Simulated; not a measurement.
# Al2O3 (R-3c), small polaron or free hole

Question: is an added hole in Al2O3 (R-3c) a free carrier or a small polaron? The trial puts it on a pair of O atoms pulled together. The model is a cell of 80 host atoms; several levels of theory are compared, with their cost.

Program: an electronic-structure code. Level of theory: plane-wave PAW DFT, PBE+U; relaxation of all atoms of a supercell at fixed charge in a uniform background. Results are calculated unless marked as measured.

**1. Starting point**

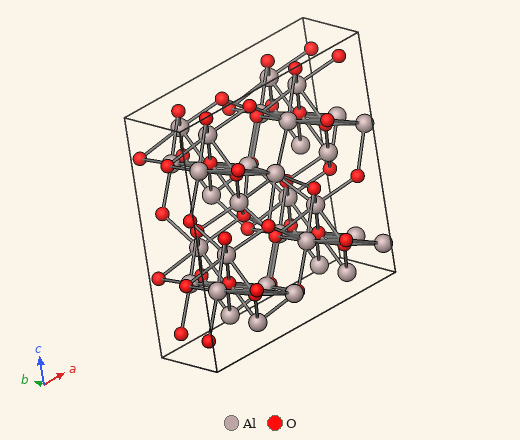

Start, viewed slightly off an axis; aluminium light grey, oxygen red. Some periodic images of atoms are drawn too.

The cell holds 80 atoms: 32 Al and 48 O. Cell: a = 10.363 Å, b = 10.363 Å, c = 10.363 Å, α = 55.3°, β = 55.3°, γ = 55.3°. It derives from Al2O3 (space group R-3c). Nearest the centre at fractional (0.702, 0.125, 0.548): O80 at 1.08 Å, O49 at 1.08 Å, Al53 at 1.53 Å, Al54 at 1.53 Å, O16 at 2.21 Å, Al41 at 2.33 Å, Al62 at 2.33 Å, O45 at 2.38 Å. The cell carries charge +1.

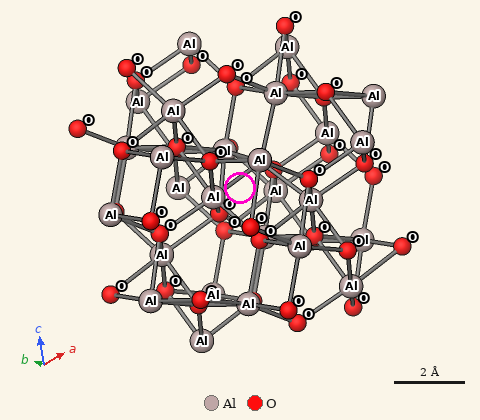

The atoms within 5 Å of the centre. A ring marks the centre wherever it is empty.

The host's dielectric constants go in as inputs: (3.30, 3.30, 3.26) for the electrons alone, (9.72, 9.72, 11.81) with the ions, from a response run on this crystal (DFPT, PBEsol) at that run's own cell.

The cell's shortest repeat is 9.6 Å.

The centre named in tables marks the trial (a pair of O atoms pulled together), and distances without another origin count from it. The distances above are those of the displaced start.

**2. Relaxation with the hole, PBE+U (8 eV)**

A Hubbard term on the orbitals that would hold the carrier penalises fractional filling; its size is not known beforehand, so several values are tried from the same distorted start. U acts on O p 8.0 eV. A carrier doesn't trap itself from the perfect lattice, where equivalent sites compete, so the atoms around the trial site start displaced and the spin starts there. The total moment is locked to that of one carrier.

Contents of qp1_M1_trap.U8relax/input.yaml:

```yaml
crystal:
  lattice:
    - [4.80856007, 2.77622345, 8.74991451]
    - [-4.80856007, 2.77622345, 8.74991451]
    - [0.0, -5.5524469, 8.74991451]
  atoms:
    - { symbol: Al, position: [0.323938, 0.323938, 0.323938] }
    - { symbol: Al, position: [0.426062, 0.426062, 0.426062] }
    - { symbol: Al, position: [0.073938, 0.073938, 0.073938] }
    - { symbol: Al, position: [0.176062, 0.176062, 0.176062] }
    - { symbol: O, position: [0.221918, 0.028082, 0.375] }
    - { symbol: O, position: [0.471918, 0.125, 0.278082] }
    - { symbol: O, position: [0.028082, 0.375, 0.221918] }
    - { symbol: O, position: [0.375, 0.221918, 0.028082] }
    - { symbol: O, position: [0.125, 0.278082, 0.471918] }
    - { symbol: O, position: [0.278082, 0.471918, 0.125] }
    - { symbol: Al, position: [0.323938, 0.323938, 0.823938] }
    - { symbol: Al, position: [0.426062, 0.426062, 0.926062] }
    - { symbol: Al, position: [0.073938, 0.073938, 0.573938] }
    - { symbol: Al, position: [0.176062, 0.176062, 0.676062] }
    - { symbol: O, position: [0.221918, 0.028082, 0.875] }
    - { symbol: O, position: [0.471918, 0.125, 0.778082] }
    - { symbol: O, position: [0.028082, 0.375, 0.721918] }
    - { symbol: O, position: [0.375, 0.221918, 0.528082] }
    - { symbol: O, position: [0.125, 0.278082, 0.971918] }
    - { symbol: O, position: [0.278082, 0.471918, 0.625] }
    - { symbol: Al, position: [0.323938, 0.823938, 0.323938] }
    - { symbol: Al, position: [0.426062, 0.926062, 0.426062] }
    - { symbol: Al, position: [0.073938, 0.573938, 0.073938] }
    - { symbol: Al, position: [0.176062, 0.676062, 0.176062] }
    - { symbol: O, position: [0.221918, 0.528082, 0.375] }
    - { symbol: O, position: [0.471918, 0.625, 0.278082] }
    - { symbol: O, position: [0.028082, 0.875, 0.221918] }
    - { symbol: O, position: [0.375, 0.721918, 0.028082] }
    - { symbol: O, position: [0.125, 0.778082, 0.471918] }
    - { symbol: O, position: [0.278082, 0.971918, 0.125] }
    - { symbol: Al, position: [0.323938, 0.823938, 0.823938] }
    - { symbol: Al, position: [0.426062, 0.926062, 0.926062] }
    - { symbol: Al, position: [0.073938, 0.573938, 0.573938] }
    - { symbol: Al, position: [0.176062, 0.676062, 0.676062] }
    - { symbol: O, position: [0.221918, 0.528082, 0.875] }
    - { symbol: O, position: [0.471918, 0.625, 0.778082] }
    - { symbol: O, position: [0.028082, 0.875, 0.721918] }
    - { symbol: O, position: [0.375, 0.721918, 0.528082] }
    - { symbol: O, position: [0.125, 0.778082, 0.971918] }
    - { symbol: O, position: [0.278082, 0.971918, 0.625] }
    - { symbol: Al, position: [0.823938, 0.323938, 0.323938] }
    - { symbol: Al, position: [0.926062, 0.426062, 0.426062] }
    - { symbol: Al, position: [0.573938, 0.073938, 0.073938] }
    - { symbol: Al, position: [0.676062, 0.176062, 0.176062] }
    - { symbol: O, position: [0.721918, 0.028082, 0.375] }
    - { symbol: O, position: [0.971918, 0.125, 0.278082] }
    - { symbol: O, position: [0.528082, 0.375, 0.221918] }
    - { symbol: O, position: [0.875, 0.221918, 0.028082] }
    - { symbol: O, position: [0.636941, 0.254254, 0.483804], spin: 0.5 }
    - { symbol: O, position: [0.778082, 0.471918, 0.125] }
    - { symbol: Al, position: [0.823938, 0.323938, 0.823938] }
    - { symbol: Al, position: [0.926062, 0.426062, 0.926062] }
    - { symbol: Al, position: [0.573938, 0.073938, 0.573938] }
    - { symbol: Al, position: [0.676062, 0.176062, 0.676062] }
    - { symbol: O, position: [0.721918, 0.028082, 0.875] }
    - { symbol: O, position: [0.971918, 0.125, 0.778082] }
    - { symbol: O, position: [0.528082, 0.375, 0.721918] }
    - { symbol: O, position: [0.875, 0.221918, 0.528082] }
    - { symbol: O, position: [0.625, 0.278082, 0.971918] }
    - { symbol: O, position: [0.778082, 0.471918, 0.625] }
    - { symbol: Al, position: [0.823938, 0.823938, 0.323938] }
    - { symbol: Al, position: [0.926062, 0.926062, 0.426062] }
    - { symbol: Al, position: [0.573938, 0.573938, 0.073938] }
    - { symbol: Al, position: [0.676062, 0.676062, 0.176062] }
    - { symbol: O, position: [0.721918, 0.528082, 0.375] }
    - { symbol: O, position: [0.971918, 0.625, 0.278082] }
    - { symbol: O, position: [0.528082, 0.875, 0.221918] }
    - { symbol: O, position: [0.875, 0.721918, 0.028082] }
    - { symbol: O, position: [0.625, 0.778082, 0.471918] }
    - { symbol: O, position: [0.778082, 0.971918, 0.125] }
    - { symbol: Al, position: [0.823938, 0.823938, 0.823938] }
    - { symbol: Al, position: [0.926062, 0.926062, 0.926062] }
    - { symbol: Al, position: [0.573938, 0.573938, 0.573938] }
    - { symbol: Al, position: [0.676062, 0.676062, 0.676062] }
    - { symbol: O, position: [0.721918, 0.528082, 0.875] }
    - { symbol: O, position: [0.971918, 0.625, 0.778082] }
    - { symbol: O, position: [0.528082, 0.875, 0.721918] }
    - { symbol: O, position: [0.875, 0.721918, 0.528082] }
    - { symbol: O, position: [0.625, 0.778082, 0.971918] }
    - { symbol: O, position: [0.766141, 0.995746, 0.613113], spin: 0.5 }
  host:
    repeats: [2, 2, 2]
    atoms:
      - { symbol: Al, position: [0.647875, 0.647875, 0.647875] }
      - { symbol: Al, position: [0.852125, 0.852125, 0.852125] }
      # ... 8 more atoms of the perfect host
total_charge: 1
basis:
  ecutwfc: 420
  xc_grid: 2
hamiltonian:
  xc: pbe
  hubbard: { sites: [{ species: O, l: p, u_eff: 8.0 }] }
kpoints:
  mp_grid: { grid: [1, 1, 1] }
magnetization:
  spin_polarized: true
  initial_magnetization: 1
  spin_locking: { lock_magnetization: hard }
scf:
  occupations: { method: fixed }
  max_iter: 60
output:
  forces: true
  charged_corrections:
    epsilon: [3.3, 3.3, 3.26]
    static_epsilon: [9.72, 9.72, 11.81]
    defect_position: [0.701541, 0.125, 0.548459]
relax:
  f_tol: 0.02
  max_steps: 60
  random_displacement: { amplitude: 0.02, seed: 305 }
checkpoint:
  write: "../qp1_M1_trap.U8relax.run"
  compress: false
  write_wavefunctions: true
  write_every: 100000
```

Launch:

```bash
$ dft run input.yaml --threads 8 --pin off --max-ram 17899MiB --backend cpu --events-out ev --progress --plain --runs-dir out
```

Numbers of over 12 decimals in the logs are rounded to 6 here.

The log of the run:

```text
[... repeated set-up lines and file paths are left out, and long positions are rounded to six places ...]
Al: projections on atomic orbitals take those of the free atom [Ne] 3s2 3p1, of charge +0.00 (hamiltonian.pseudopotentials.projection_atoms); the dataset's partial waves leave at most 3.3e-8 of an orbital's norm unspanned inside its sphere
O: projections on atomic orbitals take those of the free atom [He] 2s2 2p4, of charge +0.00 (hamiltonian.pseudopotentials.projection_atoms); the dataset's partial waves leave at most 1.9e-8 of an orbital's norm unspanned inside its sphere
Engine: dft, aarch64-unknown-linux-gnu
Pseudopotentials: kind: paw
Pseudopotential: Al, paw, valence charge 3, recommended cutoff 420 eV (normal), Al.paw
Pseudopotential: O, paw, valence charge 6, recommended cutoff 420 eV (normal), O.paw
Functional definition: PBE
  parameter kappa = 0.804
  parameter beta = 0.066725
  exchange = pbe_x(kappa = kappa, mu = beta*pi^2/3)
  correlation = pbe_c(beta = beta)
Crystal: 80 atoms, lattice volume = 700.849 Å³
Basis set: ecut = 420 eV, 13757 PW (Γ), exchange–correlation on 144×144×144 points (8 copies of the dense FFT grid, shifted against one another)
Bands: 272, of which v1, the nominal top of the filled ones, is band 192 counted from 1 (191 counted from 0)
Symmetry: 1 space group operations
k-points: 1
Non-local potential: Al, projectors of the file, l = 0: 2, l = 1: 2, l = 2: 1
Non-local potential: O, projectors of the file, l = 0: 2, l = 1: 2, l = 2: 1
PAW form: soft (Blöchl's): semilocal exchange-correlation on the pseudo side does not see the compensation charge
PAW one-centre angular grid: Al, 110 points (default); XC on 64 Gauss nodes
PAW one-centre angular grid: O, 110 points (default); XC on 64 Gauss nodes
Initial density: superposition of atomic densities (chi_scale 0.1, normalization cell, long waves kept (reshape's long-wave potential 0.03 eV rms))
Starting moments: Σ|m| = 1 μB on 2 of 80 sites
Initial wavefunctions: pseudopotential atomic-orbital guess
Functional: x = pbe(κ = 0.804, μ = 0.219515), c = pbe(β = 0.066725)
SCF iter   1: F=—  HF=-44425.541270 eV  |F-HF|=—  |Δ(HF+E_count)|=         —  Δρ=7.56e-2 (↑7.54e-2 ↓7.56e-2)  dr2=1.52e2  dr2_m=2.38e-1  M=1.000 μB ∫|m|=1.149 μB  β_m=0.30  ethr=3.10e-3  ⟨swp⟩=5.0  Hψ=1631  notcnv=0  defer=154
preconditioner: auto → Resta (q_TF=auto, 2.467 Å⁻¹)  ε∞=3.1  [insulator: Δε(μ)=0.622 eV  Ē_g=18.945 eV  n_scr=174 (ndim 8)  ℏωp=27.5 eV  f_vac=0.000  ε∞_Penn≈3.1]
spin=Collinear: Resta preconditioning applied to the charge; magnetization (m = ρ↑ − ρ↓) channel mixes plain (no charge-response kernel on spin).
SCF iter   2: F=—  HF=-44418.801851 eV  |F-HF|=—  |Δ(HF+E_count)|=    6.74e0  Δρ=3.84e-2 (↑3.81e-2 ↓3.84e-2)  dr2=4.31e1  dr2_m=1.13e-1  M=1.000 μB ∫|m|=1.146 μB  β_m=0.49  ethr=3.10e-3  ⟨swp⟩=2.5  Hψ=948  notcnv=0  defer=157
SCF iter   3: F=—  HF=-44428.192916 eV  |F-HF|=—  |Δ(HF+E_count)|=    9.39e0  Δρ=1.26e-2 (↑1.23e-2 ↓1.26e-2)  dr2=2.82e0  dr2_m=1.83e-2  M=1.000 μB ∫|m|=1.190 μB  β_m=0.65  ethr=3.10e-3  ⟨swp⟩=3.0  Hψ=872  notcnv=0  defer=156
SCF iter   4: F=—  HF=-44429.445104 eV  |F-HF|=—  |Δ(HF+E_count)|=    1.25e0  Δρ=3.06e-3 (↑2.59e-3 ↓3.06e-3)  dr2=1.07e-1  dr2_m=1.08e-3  M=1.000 μB ∫|m|=1.157 μB  β_m=0.73  ethr=7.37e-4  ⟨swp⟩=3.5  Hψ=907  notcnv=0  defer=155
SCF iter   5: F=—  HF=-44429.490943 eV  |F-HF|=—  |Δ(HF+E_count)|=   4.58e-2  Δρ=1.08e-3 (↑9.65e-4 ↓1.08e-3)  dr2=1.79e-2  dr2_m=2.88e-4  M=1.000 μB ∫|m|=1.158 μB  β_m=0.72  ethr=2.79e-5  ⟨swp⟩=3.0  Hψ=866  notcnv=0  defer=157
SCF iter   6: F=—  HF=-44429.498419 eV  |F-HF|=—  |Δ(HF+E_count)|=   7.48e-3  Δρ=3.52e-4 (↑1.80e-4 ↓3.52e-4)  dr2=8.60e-4  dr2_m=1.77e-4  M=1.000 μB ∫|m|=1.164 μB  β_m=0.86  ethr=4.67e-6  ⟨swp⟩=3.0  Hψ=783  notcnv=0  defer=157
SCF iter   7: F=—  HF=-44429.500418 eV  |F-HF|=—  |Δ(HF+E_count)|=   2.00e-3  Δρ=2.31e-4 (↑6.94e-5 ↓2.31e-4)  dr2=2.78e-4  dr2_m=9.91e-5  M=1.000 μB ∫|m|=1.166 μB  β_m=0.93  ethr=2.25e-7  ⟨swp⟩=2.0  Hψ=856  notcnv=0  defer=157
SCF iter   8: F=—  HF=-44429.501162 eV  |F-HF|=—  |Δ(HF+E_count)|=   7.44e-4  Δρ=1.43e-4 (↑1.06e-4 ↓1.43e-4)  dr2=1.80e-4  dr2_m=2.62e-5  M=1.000 μB ∫|m|=1.168 μB  β_m=0.96  ethr=7.25e-8  ⟨swp⟩=3.0  Hψ=927  notcnv=0  defer=157
SCF iter   9: F=—  HF=-44429.501356 eV  |F-HF|=—  |Δ(HF+E_count)|=   1.93e-4  Δρ=1.22e-4 (↑4.74e-5 ↓1.22e-4)  dr2=1.41e-4  dr2_m=2.02e-5  M=1.000 μB ∫|m|=1.169 μB  β_m=0.98  ethr=4.71e-8  ⟨swp⟩=2.0  Hψ=776  notcnv=0  defer=157
SCF iter  10: F=—  HF=-44429.501465 eV  |F-HF|=—  |Δ(HF+E_count)|=   1.09e-4  Δρ=7.38e-5 (↑5.11e-5 ↓7.38e-5)  dr2=6.30e-5  dr2_m=7.43e-6  M=1.000 μB ∫|m|=1.169 μB  β_m=0.99  ethr=3.69e-8  ⟨swp⟩=3.0  Hψ=780  notcnv=0  defer=157
SCF iter  11: F=—  HF=-44429.501508 eV  |F-HF|=—  |Δ(HF+E_count)|=   4.32e-5  Δρ=1.04e-4 (↑3.11e-5 ↓1.04e-4)  dr2=1.17e-4  dr2_m=1.21e-5  M=1.000 μB ∫|m|=1.169 μB  β_m=0.94  ethr=1.64e-8  ⟨swp⟩=2.0  Hψ=866  notcnv=0  defer=157
SCF iter  12: F=—  HF=-44429.501531 eV  |F-HF|=—  |Δ(HF+E_count)|=   2.30e-5  Δρ=7.12e-5 (↑1.27e-5 ↓7.12e-5)  dr2=4.22e-5  dr2_m=8.10e-6  M=1.000 μB ∫|m|=1.169 μB  β_m=0.97  ethr=1.64e-8  ⟨swp⟩=2.5  Hψ=919  notcnv=0  defer=157
[...]
relax step   8: F+E_penalty+E_count = -44431.82599558 eV  Δ(F+E_penalty+E_count) = +1.476e-1 eV  max|allowed force component| = 7.841e-1 eV/Å  Δτ_max = 0.0599 Å  (12 SCF iters, dr2 threshold 4.91e-7 eV, rejected (line search))
relax step   9: F+E_penalty+E_count = -44431.97759368 eV  Δ(F+E_penalty+E_count) = -3.970e-3 eV  max|allowed force component| = 4.544e-2 eV/Å  Δτ_max = 0.0142 Å  (14 SCF iters, accepted)
relax step  10: F+E_penalty+E_count = -44431.97846790 eV  Δ(F+E_penalty+E_count) = -8.742e-4 eV  max|allowed force component| = 3.624e-2 eV/Å  Δτ_max = 0.0078 Å  (8 SCF iters, dr2 threshold 5.43e-7 eV, accepted)
relax step  11: F+E_penalty+E_count = -44431.96891648 eV  Δ(F+E_penalty+E_count) = +9.551e-3 eV  max|allowed force component| = 1.800e-1 eV/Å  Δτ_max = 0.0107 Å  (12 SCF iters, rejected (line search))
[...]
relax step  12: F+E_penalty+E_count = -44431.97894912 eV  Δ(F+E_penalty+E_count) = -4.812e-4 eV  max|allowed force component| = 1.615e-2 eV/Å  Δτ_max = 0.0052 Å  (12 SCF iters, accepted)
NSCF: frozen V_eff on 1 k-points
the band table was solved once a step of the walk had ended and its energy, with any forces and stress, was formed, with the checks that follow a solve (2285 applications of the Hamiltonian). They found nothing against the state; [...]
SCF converged after 12 iterations
Stability checked in part: among states of this total moment the steps that led to this state did not find it unstable. No probe was made; neither looks for a lower state of another moment (fixed_total_moment; see scf.lower_state_search)
Magnetization: 1.0000 μB (192.0000 up, 191.0000 down)
Absolute magnetization: 1.0751 μB (∫|ρ↑−ρ↓|, with the PAW one-centre terms)
Spin contamination: 0.0027 ħ² per cell (⟨S²⟩ above its minimum at these occupations)
Per-site moments (μB) at R_I (Å): [(9.775892767945138e-7, 0.768237), (-1.4209259259102368e-5, 0.763371), (-1.0666136882116757e-5, 0.765592), [... 77 left out ...]
Free energy (F): -44431.978949 eV
Harris-Foulkes:  -44431.978949 eV  (|F-HF|=4.91e-9)
Internal energy: -44431.978949 eV  (E = F + TS)
E sigma→0 (E₀):  -44431.978949 eV
Fermi energy:    5.190949 (↑ 5.190949, ↓ 5.190943) eV
--- Per-component energies (eV) ---
  E_band       = -100.100494
  E_kinetic    = 9529.258021
  E_local      = -16387.512183  (includes V_loc(G=0)·N_el)
  E_nonlocal   = 2603.455116
  E_hartree    = 6187.383130
  E_xc         = -4889.670947
  E_vxc        = -5552.163896  (∫ρ·V_xc dr)
  E_hubbard    = 121.375461  (on-site DFT+U / exact-exchange correction)
  E_vhub       = -766.850500  (the Hubbard potential's part of the band-sum identity)
  E_paw        = -22601.944982  (= ΣΔE_a)
  E_vpaw       = -1901.180070  (= ΣTr[D̂ρ^β])
  E_aug_tail   = 0.126619  (compensation charges beyond the density's cutoff)
  E_ewald      = -18994.449184
  E_smearing   = -0.000000  (= −TS)
  E_closure    = -0.000000  (closes the sum)
  E_deformation_potential = 18.160072  (in the stress; not in F)
  Σ components = -44431.978949   (vs F -44431.978949, Δ=0.00e0)
--- Forces (eV/Å), atoms counted from 1 ---
  atom   1  Al     0.00297038     0.00103316     0.00154090
  atom   2  Al    -0.00131069     0.00355561     0.00096671
  [... 13 atoms left out ...]
  atom  16  O     -0.00354567    -0.00030550     0.00407190
  [... 24 atoms left out ...]
  atom  41  Al    -0.00564060    -0.00420034     0.00063321
  [... 3 atoms left out ...]
  atom  45  O      0.00282324    -0.00262863     0.00359306
  atom  46  O     -0.00022733     0.00107910    -0.00222065
  [... 2 atoms left out ...]
  atom  49  O      0.00292582    -0.00519668     0.00181065
  [... 3 atoms left out ...]
  atom  53  Al    -0.00625601     0.00299154    -0.01468213
  atom  54  Al     0.01088238     0.00243073    -0.01615149
  [... 3 atoms left out ...]
  atom  58  O     -0.00839163     0.00721796     0.00902382
  [... 3 atoms left out ...]
  atom  62  Al    -0.00323738    -0.00875561    -0.00556419
  [... 17 atoms left out ...]
  atom  80  O     -0.00065210     0.00275042     0.01521004
  max |Σ_I F_I| component: 1.37e-5 eV/Å
--- Charged-cell corrections in eV (Makov–Payne, q = +1.000 e, ε = [9.720, 9.720, 11.810]) ---
  F (periodic)     = -44431.978949  (uncorrected; the corrections below are reported, never added to it)
  E_corr1          = +0.225711  (monopole, q²α_M/2ε̄L, of the cell on which ε is isotropic)
  F Makov-Payne    = -44431.753239  (F + E_corr1; no measured alignment; for a localised charge, not one spread in a band: unchecked)
  no potential alignment in this run, which stands beside a crystal: run the host's input off dft write-host-input, and read the two finished runs by dft place-levels (neither reads a slab, a wire or a sheet, whose cell leaves a vacuum)
--- Band table (eV) ---
  k-point 0 ↑: bands = ["-11.5996", "-10.8898", "-10.1134", "-10.0331", [... 264 left out ...] "20.1424", "20.1744", "20.2727", "20.2879"]
  k-point 0 ↓: bands = ["-11.0567", "-10.2336", "-10.1088", "-10.0304", [... 264 left out ...] "20.1499", "20.1840", "20.2842", "20.2962"]
Occupation matrices written to <dir>
--- Relaxed structure (12 steps of the walk, 10 accepted, 0 SCFs on fresh bases) ---
  F+E_penalty+E_count = -44431.97894912 eV   max|allowed force component| = 1.615e-2 eV/Å
  atoms:
    - { symbol: Al, position: [0.320970, 0.324387, 0.323669] }
    - { symbol: Al, position: [0.423869, 0.430383, 0.424027] }
    [... 13 atoms left out ...]
    - { symbol: O, position: [0.476811, 0.125832, 0.775531] }
    [... 24 atoms left out ...]
    - { symbol: Al, position: [0.823586, 0.319278, 0.325908] }
    [... 3 atoms left out ...]
    - { symbol: O, position: [0.721717, 0.028774, 0.375031] }
    - { symbol: O, position: [0.972239, 0.121792, 0.279185] }
    [... 2 atoms left out ...]
    - { symbol: O, position: [0.624147, 0.272905, 0.474816] }
    [... 3 atoms left out ...]
    - { symbol: Al, position: [0.561688, 0.085014, 0.565271] }
    - { symbol: Al, position: [0.664180, 0.189170, 0.685368] }
    [... 3 atoms left out ...]
    - { symbol: O, position: [0.869476, 0.213047, 0.534336] }
    [... 3 atoms left out ...]
    - { symbol: Al, position: [0.939392, 0.919051, 0.409065] }
    [... 17 atoms left out ...]
    - { symbol: O, position: [0.798385, 0.950409, 0.624880] }
```

The job ended after 1.7 min (8 threads of Arm Neoverse V2, shared host; peak memory 1.5 GiB; 13 min of CPU time).

(Part 1 of 3 ends here.)

[Logs are printed without paths, hosts, clocks, repeated set-up lines and the standing remarks that a program may print on its own settings, such as how far it seeks lower states.]

[Hosts, paths, dates, database ids (printed as entryN), source tags and the programs' standing remarks are cut or masked in the printed files.]

[For some hosts the program warned that the k-mesh of the response run may be too coarse for force constants and the static dielectric constant; such warnings are not shown here.]
